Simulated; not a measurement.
System: TiPd₃, space group Pm-3m (No. 221), 4 atoms in the cell.

Space group Pm-3m (No. 221). a = 3.820 Å, b = 3.820 Å, c = 3.820 Å, α = 90.00°, β = 90.00°, γ = 90.00°
```
atom  site  symmetry       x       y       z
  Pd    3c    4/mm.m  0.5000  0.5000  0.0000
  Ti    1a      m-3m  0.0000  0.0000  0.0000
```

Computed with an electronic-structure code: PBEsol, built-in PAW, no spin polarisation, no spin-orbit coupling, 7×7×7 k mesh, 420 eV cutoff, Fermi-Dirac smearing of 0.05 eV.

What will the band structure look like? The path is Γ–X–M–Γ–R–X|M–R.

A metal: 3 bands cross the Fermi level along this path. Bands cross the Fermi level on every line of the path. At R the nearest levels lie 0.09 eV below and 1.01 eV above the Fermi level.

The PAW data sets were made with another functional. The cell is at 8 GPa in this functional.

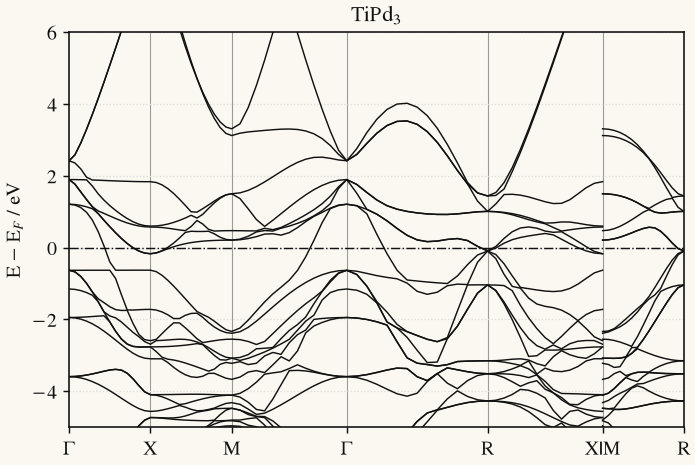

Band structure. Energies are counted from the Fermi level.

Cost: the PBEsol band structure behind this (4 atoms in its input) needed 5.4 s of wall time on 2 threads of Arm Neoverse V1, with a peak memory of 0.36 GiB. The host was shared with other jobs. The program was a development build.
